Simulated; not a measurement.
# Heat capacity of BeS from its phonons

BeS, cubic, space group F4̄3m (No. 216), a = 4.877 Å. The phonons behind the curve were computed with PBE from force constants that density-functional perturbation theory gave on 4 × 4 × 4 wavevectors (a plane-wave cutoff of 1197 eV and 8 × 8 × 8 k-points).

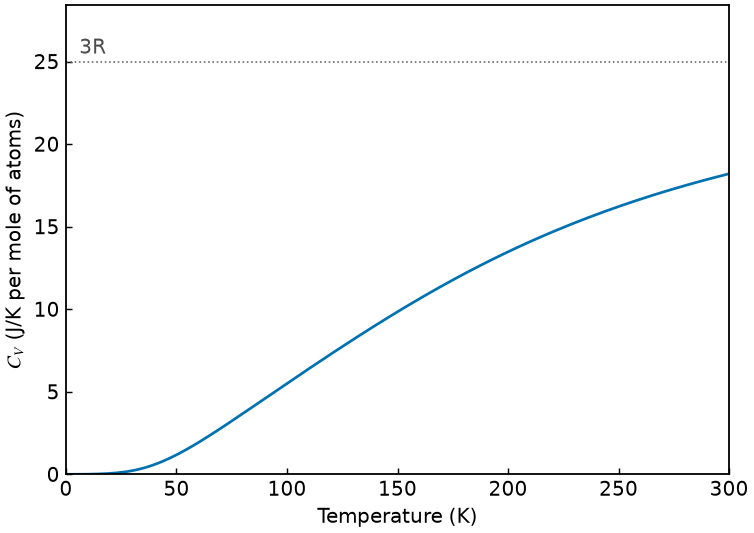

At 300 K the heat capacity is 18.2 J/K per mole of atoms, 73 % of the classical 3R = 24.9. It passes half of the classical value at 185 K. The highest phonon frequency is 659 cm⁻¹, which corresponds to 948 K: far below that temperature the stiffest modes are hardly excited. All of this is harmonic, at constant volume.

Measured cost: 96 s on 4 threads of Arm Neoverse V2, shared host (DFPT phonons, PBE, BeS, 2 atoms, k-mesh 8×8×8, cutoff 1197.3 eV, q-mesh 4×4×4).
